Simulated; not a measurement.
# MgSe: Seebeck coefficient of holes and electrons

MgSe in the cubic space group Fm3̄m, with a = 5.451 Å. Bands from Quantum ESPRESSO (PBEsol and spin–orbit coupling, 16 × 16 × 16 k-points) were interpolated to a fine mesh. The Boltzmann equation is solved for rigid bands with a constant relaxation time τ.

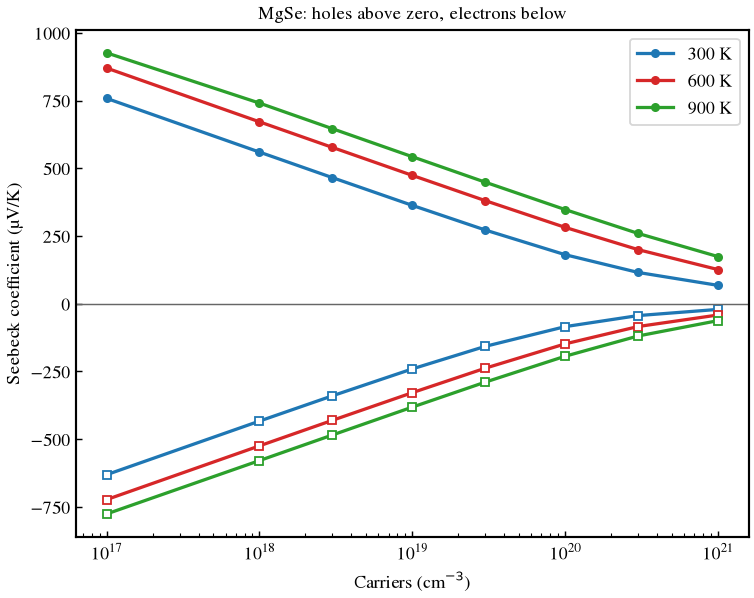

## Exercises

1. Which carriers give the larger |S| at 300 K and 10²⁰ cm⁻³?
2. What is S of electrons at 10¹⁹ cm⁻³ and 300 K?
3. What does heating to 900 K do to it?
4. Why does |S| fall with doping?

## Answers

1. Holes: 181 µV/K against 84 µV/K.
2. About −240 µV/K.
3. |S| rises to 382 µV/K.
4. More carriers bring the Fermi level closer to the band of the electrons or into it, so that each carries less energy relative to the Fermi level.

Unless a measurement is named, the values are calculated.

Wall times in the study that this comes from, which may hold more runs than are used here (MgSe, 2 atoms, cutoff 86 Ry), on shared hosts:

| program | run | level | k-mesh | dense mesh | hardware | runs | wall time |
| --- | --- | --- | --- | --- | --- | --- | --- |
| Quantum ESPRESSO's pw.x | SCF | PBEsol | 6×6×6 | – | 4 MPI ranks of Intel Xeon 6975P-C (Granite Rapids) | 1 | 2.8 s |
| Quantum ESPRESSO's pw.x | SCF | PBEsol | 8×8×8 | – | 4 MPI ranks of Intel Xeon 6975P-C (Granite Rapids) | 7 | 5 to 8.7 s each |
| Quantum ESPRESSO's pw.x | states at fixed density | PBEsol | 20×20×20 | 20×20×20 | 4 MPI ranks of Intel Xeon 6975P-C (Granite Rapids) | 1 | 22 s |
| Quantum ESPRESSO's pw.x | bands at fixed density | PBEsol | – | – | 4 MPI ranks of Intel Xeon 6975P-C (Granite Rapids) | 7 | 1.3 to 14 s each |
| Quantum ESPRESSO's ph.x | phonons by linear response | PBEsol | 8×8×8 | – | 4 MPI ranks of Intel Xeon 6975P-C (Granite Rapids) | 1 | 1.7 min |
| Quantum ESPRESSO's dynmat.x | zone-centre modes, IR and Raman | PBEsol | 8×8×8 | – | 1 thread of Intel Xeon 6975P-C (Granite Rapids) | 2 | 0.63 to 0.65 s each |
| Quantum ESPRESSO's pw.x | SCF | PBEsol, spin-orbit | 8×8×8 | – | 4 MPI ranks of Intel Xeon 6975P-C (Granite Rapids) | 1 | 17 s |
| Quantum ESPRESSO's pw.x | states at fixed density | PBEsol, spin-orbit | 16×16×16 | 16×16×16 | 4 MPI ranks of Intel Xeon 6975P-C (Granite Rapids) | 1 | 58 s |
| Quantum ESPRESSO's pw.x | bands at fixed density | PBEsol, spin-orbit | – | – | 4 MPI ranks of Intel Xeon 6975P-C (Granite Rapids) | 1 | 62 s |

Each time is that of one step. Some steps read the files of earlier runs, which need not all be listed here.

[This study's Quantum ESPRESSO runs used version 7.5.]
